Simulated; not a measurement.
## Single-point calculation, with input and output: C₄H₁₀F₃GeN

The run: single-point calculation of C₄H₁₀F₃GeN, multiplicity 3. Method and program: UHF/aug-cc-pVTZ.

Some settings of this run were made unusual or wrong on purpose. The geometry comes from this level: PBE0-D4/def2-TZVP.

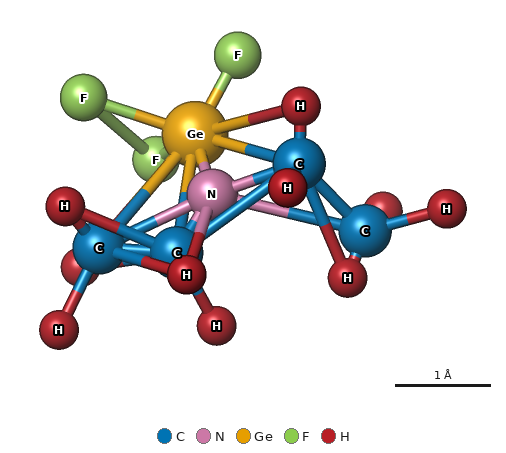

Fig. 1: The structure as given in the input (ball-and-stick view, seen at a tilt). Sticks mark near contacts.

### Input
```yaml
crystal:
  periodic: [false, false, false]
  atoms:
    - {symbol: C, position_ang: [-0.489364, -1.453948, -0.387283]}
    - {symbol: C, position_ang: [-0.326283, -0.897103, 0.492930]}
    - {symbol: N, position_ang: [-0.002587, 0.022414, 0.177376]}
    - {symbol: C, position_ang: [-0.446004, 0.553310, -0.160122]}
    - {symbol: C, position_ang: [-0.044866, 1.304846, -0.123404]}
    - {symbol: Ge, position_ang: [1.081488, -0.040130, 0.306188]}
    - {symbol: F, position_ang: [1.446905, 1.017879, 0.832959]}
    - {symbol: F, position_ang: [1.560545, -0.682634, 0.849100]}
    - {symbol: F, position_ang: [1.865872, 0.309497, -0.346857]}
    - {symbol: H, position_ang: [0.198145, -1.762528, -0.606322]}
    - {symbol: H, position_ang: [-0.822216, -2.305066, -0.153442]}
    - {symbol: H, position_ang: [-0.787650, -1.151254, -0.723951]}
    - {symbol: H, position_ang: [-1.072227, -0.640047, 0.675142]}
    - {symbol: H, position_ang: [-0.082487, -1.045842, 1.029099]}
    - {symbol: H, position_ang: [-1.153324, 0.576698, -0.033088]}
    - {symbol: H, position_ang: [-0.578143, 0.274982, -1.059219]}
    - {symbol: H, position_ang: [-0.079102, 1.592968, 0.480378]}
    - {symbol: H, position_ang: [0.392944, 1.474221, -0.557907]}
    - {symbol: H, position_ang: [-0.415795, 1.911958, -0.772934]}
basis:
  gaussian: {orbitals: aug-cc-pVTZ}
magnetization: {spin_polarized: true, initial_magnetization: 2}
hamiltonian: {xc: {name: HF}}
output: {forces: true}
```

Machine: 4 CPU threads, shared host.

Launch command:
```bash
dft run in.yaml --threads 4 --pin off --events-out ev --progress --plain --max-ram 46080MiB --backend cuda --devices 0, --max-vram 37GiB
```

### Log
```
Functional definition: HF
  name "HF"
  cite "Fock, Z. Phys. 61, 126 (1930) doi:10.1007/BF01340294"
  parent pbe
  exchange = exact_x
  correlation = 0
3131 factors; their error is unknown
mean field evaluation 1: about -70007.0316 eV, gradient 1.4e2 eV
mean field evaluation 2: about -69788.3639 eV, gradient 2.3e2 eV
mean field evaluation 4: about -70065.0517 eV, gradient 1.7e1 eV
mean field evaluation 8: about -70068.7696 eV, gradient 2.2e0 eV
mean field evaluation 16: about -70068.8714 eV, gradient 1.3e-1 eV
mean field evaluation 32: about -70008.3164 eV, gradient 1.4e2 eV
mean field evaluation 64: about -70070.1457 eV, gradient 1.9e-1 eV
mean field evaluation 96: about -70069.7669 eV, gradient 3.3e0 eV
mean field evaluation 128: about -70069.3220 eV, gradient 6.1e-1 eV
mean field evaluation 160: about -70069.2315 eV, gradient 4.9e-1 eV
mean field evaluation 192: about -70068.9428 eV, gradient 1.0e1 eV
mean field evaluation 224: about -70069.3705 eV, gradient 3.0e0 eV
mean field evaluation 256: about -70070.1560 eV, gradient 1.5e-1 eV
mean field evaluation 288: about -69974.2563 eV, gradient 1.5e2 eV
mean field evaluation 320: about -70064.1493 eV, gradient 1.7e1 eV
mean field evaluation 352: about -70064.5694 eV, gradient 1.9e1 eV
mean field evaluation 384: about -70070.1640 eV, gradient 7.8e-2 eV
mean field evaluation 416: about -70068.7660 eV, gradient 2.2e0 eV
mean field evaluation 448: about -70070.1673 eV, gradient 9.4e-4 eV
mean field -70070.16725853 eV, -2575.0311514859 hartree, gradient 9.4e-6 eV, S^2 2.013514; 4 other end points of the search recorded, 3 dependent functions left out
the calculation of the forces begins
reference -70070.16725853 eV, -2575.0311514859 hartree; 51, 49 occupied and 603, 605 virtual orbitals, 3131 factors
Total energy: -70070.16725853 eV, -2575.0311514859 hartree
Atom 0 at    -0.489364    -1.453948    -0.387283 Å, force    42.476712   -87.176888    45.481122 eV/Å
Atom 1 at    -0.326283    -0.897103     0.492930 Å, force   -37.988920    -4.569846   -17.094537 eV/Å
Atom 2 at    -0.002587     0.022414     0.177376 Å, force   -10.308570  -103.810191    59.583090 eV/Å
Atom 3 at    -0.446004     0.553310    -0.160122 Å, force  -139.726047    27.180498   -91.191951 eV/Å
Atom 4 at    -0.044866     1.304846    -0.123404 Å, force     8.982224   102.576261   -11.837202 eV/Å
Atom 5 at     1.081488    -0.040130     0.306188 Å, force  -117.955629    80.930470   -74.335397 eV/Å
Atom 6 at     1.446905     1.017879     0.832959 Å, force    18.480118    74.941577    56.221408 eV/Å
Atom 7 at     1.560545    -0.682634     0.849100 Å, force   149.351867  -209.604982   174.088362 eV/Å
Atom 8 at     1.865872     0.309497    -0.346857 Å, force   129.550087    44.026117  -129.859622 eV/Å
Atom 9 at     0.198145    -1.762528    -0.606322 Å, force    22.339416    -9.697764   -10.610648 eV/Å
Atom 10 at    -0.822216    -2.305066    -0.153442 Å, force    -4.199155    -6.271974     0.486799 eV/Å
Atom 11 at    -0.787650    -1.151254    -0.723951 Å, force   -67.781807    65.224541   -78.878577 eV/Å
Atom 12 at    -1.072227    -0.640047     0.675142 Å, force   -21.465691     2.574310     8.978561 eV/Å
Atom 13 at    -0.082487    -1.045842     1.029099 Å, force    31.542171   -24.870110    70.810522 eV/Å
Atom 14 at    -1.153324     0.576698    -0.033088 Å, force   -42.240034     0.347048     5.796951 eV/Å
Atom 15 at    -0.578143     0.274982    -1.059219 Å, force    -3.311799    -1.696029   -11.908165 eV/Å
Atom 16 at    -0.079102     1.592968     0.480378 Å, force    -1.312420    25.990097    47.319627 eV/Å
Atom 17 at     0.392944     1.474221    -0.557907 Å, force    49.280403    16.323891   -40.134877 eV/Å
Atom 18 at    -0.415795     1.911958    -0.772934 Å, force    -5.712928     7.582974    -2.915465 eV/Å
Dipole moment:     1.106109    -0.160529     0.642963 e Å
```

### What the run reported

| quantity | value |
| --- | --- |
| outcome | converged |
| total energy | −70070.1673 eV |
| ⟨S²⟩ | 2.014 |
| SCF solution under orbital rotations | stable |
| largest force (length of the vector) | 310.720 eV/Å |
| dipole moment | 6.19 D |
| wall time | 56 s (CPU time 70 s) |
| peak memory | 2.1 GiB |

### What went wrong

This input holds a deliberate fault: squeeze. The program still converged, but the numbers can't be taken as results for the intended system.

Hardware used: one NVIDIA H100 GPU, with 4 threads of AMD EPYC 7R13. The machine and GPU were shared, and the program was a development build.
